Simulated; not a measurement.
CCl2Si: single-point calculation

CCl2Si, computed with RKS PBE-D4/def2-TZVPP.

The geometry comes from this level: PBE0-D4/def2-TZVP.

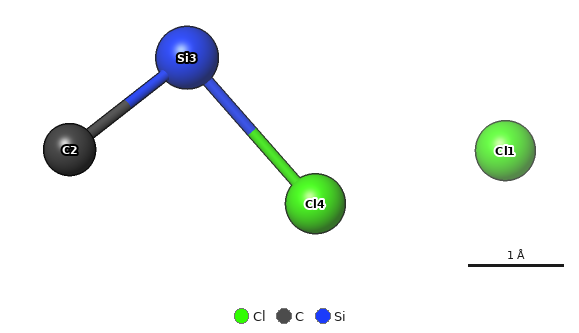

Fig. 1: The input geometry (ball-and-stick view, seen at a tilt; atoms are numbered from 1 in the order of the input).

## Input file
```yaml
crystal:
  periodic: [false, false, false]
  atoms:
    - {symbol: Cl, position_ang: [-3.042938, 0.651174, -3.103435]}
    - {symbol: C, position_ang: [0.418874, -0.204280, 0.409865]}
    - {symbol: Si, position_ang: [-0.411072, 1.018402, -0.526279]}
    - {symbol: Cl, position_ang: [-1.593598, -0.298076, -1.578016]}
basis:
  gaussian: {orbitals: def2-TZVPP}
hamiltonian: {xc: pbe, dispersion: d4}
```

Run on 2 threads of Arm Neoverse V2, 23 GiB of memory available, shared host.

Run as:
```bash
dft run in.yaml --threads 2 --pin off --events-out ev --progress --plain --max-ram 4352MiB
```

## The program's output
```
Functional definition: PBE
  name "PBE"
  cite "Perdew, Burke & Ernzerhof, Phys. Rev. Lett. 77, 3865 (1996) doi:10.1103/PhysRevLett.77.3865"
  parent pbe
  parameter kappa = 0.804
  parameter beta = 0.06672455060314922
  exchange = pbe_x(kappa = kappa, mu = beta*pi^2/3)
  correlation = pbe_c(beta = beta)
1056 factors; their error is unknown
mean field evaluation 1: about -33911.8250 eV, gradient 9.6e1 eV
mean field evaluation 2: about -33770.8268 eV, gradient 1.6e2 eV
mean field evaluation 4: about -33918.4829 eV, gradient 7.8e1 eV
mean field evaluation 8: about -33938.9081 eV, gradient 5.3e0 eV
mean field evaluation 16: about -33938.9558 eV, gradient 1.2e-1 eV
mean field evaluation 32: about -33918.9939 eV, gradient 5.9e1 eV
mean field evaluation 64: about -33935.5202 eV, gradient 1.6e1 eV
mean field evaluation 96: about -33935.5583 eV, gradient 8.3e0 eV
mean field -33938.95579495 eV, -1247.2336208139 hartree, gradient 3.2e-5 eV, S^2 0.000000; 7 other end points of the search recorded, 0 dependent functions left out
reference -33938.95583021 eV, -1247.2336221098 hartree; 27, 27 occupied and 130, 130 virtual orbitals, 1056 factors
Total energy: -33939.09647519 eV, -1247.2387907175 hartree
```

## Key numbers

```tsv
quantity	value
outcome	converged
total energy	−33939.0965 eV
mean-field energy	−33938.9558 eV
dispersion energy	−0.1406 eV
SCF solution under orbital rotations	stable
wall time	7.5 s (CPU time 15 s)
peak memory	0.31 GiB
```
